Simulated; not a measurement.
**BH$_{2}$SCl$_{3}$ (charge +1): single-point calculation**

System: BH$_{2}$SCl$_{3}$ (B(H2S)Cl3), charge +1, multiplicity 2.
Method: UKS PBE0-D4/def2-SVP.

The geometry comes from this level: PBE0-D4/def2-SVP.

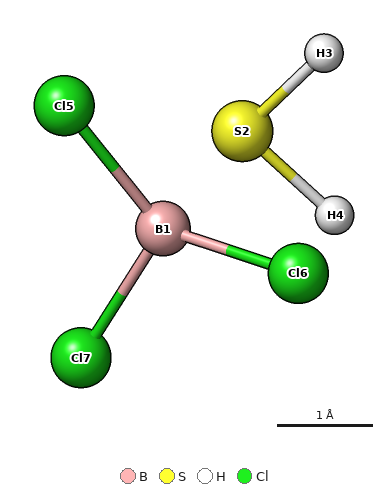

Figure 1. The structure (ball-and-stick view, seen at a tilt; atoms are numbered from 1 in the order of the input). Bond lengths as drawn: B–Cl 1.80 Å and H–S 1.35 Å.

### The input
```yaml
crystal:
  periodic: [false, false, false]
  atoms:
    - {symbol: B, position_ang: [0.120558, -0.208572, -0.826202]}
    - {symbol: S, position_ang: [0.138586, -0.235850, 1.333730]}
    - {symbol: H, position_ang: [0.534528, 1.039031, 1.556876]}
    - {symbol: H, position_ang: [-1.165139, 0.049513, 1.559018]}
    - {symbol: Cl, position_ang: [1.886054, -0.207260, -1.181473]}
    - {symbol: Cl, position_ang: [-0.757619, 1.304165, -1.262583]}
    - {symbol: Cl, position_ang: [-0.756967, -1.741027, -1.179367]}
basis:
  gaussian: {orbitals: def2-SVP}
total_charge: 1
magnetization: {spin_polarized: true, initial_magnetization: 1}
hamiltonian: {xc: pbe0, dispersion: d4}
output: {orbitals: {seedname: orbitals}}
```

Launched with:
```bash
dft run in.yaml --threads 4 --pin off --events-out ev --progress --plain --max-ram 3916MiB
```

### Output
```
Functional definition: PBE0
  name "PBE0"
  cite "Adamo & Barone, J. Chem. Phys. 110, 6158 (1999) doi:10.1063/1.478522"
  cite "Perdew, Burke & Ernzerhof, Phys. Rev. Lett. 77, 3865 (1996) doi:10.1103/PhysRevLett.77.3865"
  parent pbe
  parameter a = 0.25
  parameter kappa = 0.804
  parameter beta = 0.06672455060314922
  exchange = (1 - a)*pbe_x(kappa = kappa, mu = beta*pi^2/3) + a*exact_x
  correlation = pbe_c(beta = beta)
894 factors; integrals over basis functions are off by at most 1.3e-3 eV
mean field evaluation 1: about -49069.9175 eV, gradient 1.8e1 eV
mean field evaluation 2: about -49067.8723 eV, gradient 2.6e1 eV
mean field evaluation 4: about -49071.4086 eV, gradient 1.1e1 eV
mean field evaluation 8: about -49072.4174 eV, gradient 1.0e0 eV
mean field evaluation 16: about -49072.6189 eV, gradient 4.4e-2 eV
mean field evaluation 32: about -49072.6192 eV, gradient 2.2e-3 eV
mean field evaluation 64: about -49072.3514 eV, gradient 7.7e-2 eV
mean field -49072.61918783 eV, -1803.3854925367 hartree, gradient 5.7e-6 eV, S^2 0.753969; 7 other end points of the search recorded, 0 dependent functions left out
reference -49072.61920823 eV, -1803.3854932867 hartree; 37, 36 occupied and 59, 60 virtual orbitals, 894 factors
Total energy: -49072.84135396 eV, -1803.3936569916 hartree
```

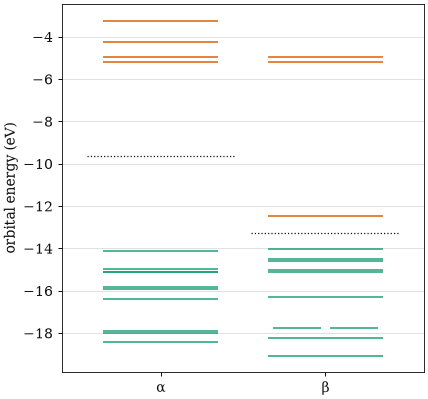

Figure 2. Orbital energies near the frontier for α and β spins; the dotted line parts filled from empty levels, and levels within 0.02 eV of each other stand side by side. α: highest filled −14.12 eV, lowest empty −5.18 eV, 8.94 eV apart; β: highest filled −14.03 eV, lowest empty −12.49 eV, 1.54 eV apart.

### Results in brief

| quantity | value |
| --- | --- |
| outcome | converged |
| total energy | −49072.8414 eV |
| mean-field energy | −49072.6192 eV |
| dispersion energy | −0.2221 eV |
| ⟨S²⟩ | 0.754 |
| SCF solution under orbital rotations | stable |
| HOMO (either spin) | −14.03 eV |
| LUMO (either spin) | −12.49 eV |
| hardware | 4 threads of Arm Neoverse V1, 23 GiB of memory available, shared host |
| wall time | 7 s (CPU time 27 s) |
| peak memory | 0.35 GiB |
